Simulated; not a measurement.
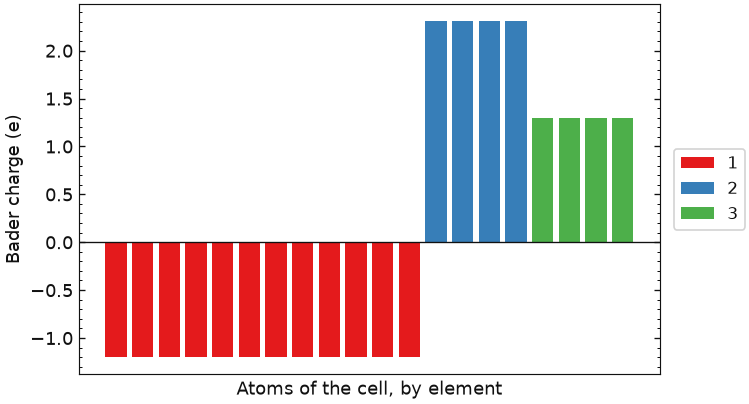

Bader charges of the atoms (positive: electrons lost).

Structure: FeCO3, space group R-3c (No. 167), 20 atoms in the cell, a database entry, rescaled.

Computed with an electronic-structure code: DFT with PBE, PAW plane waves, Ueff = 3.94 eV on Fe d, no spin polarisation, 3×5×5 k mesh, 420 eV cutoff.

### Which number is which element?

1 is O; 2 is C; 3 is Fe. The Bader charges are C +2.31 e, Fe +1.29 e and O −1.20 e.

The cell is at 63 GPa in this functional.

The run behind this (20 atoms in its input) took 68 s on 4 threads (processor not recorded). The program was a development build.
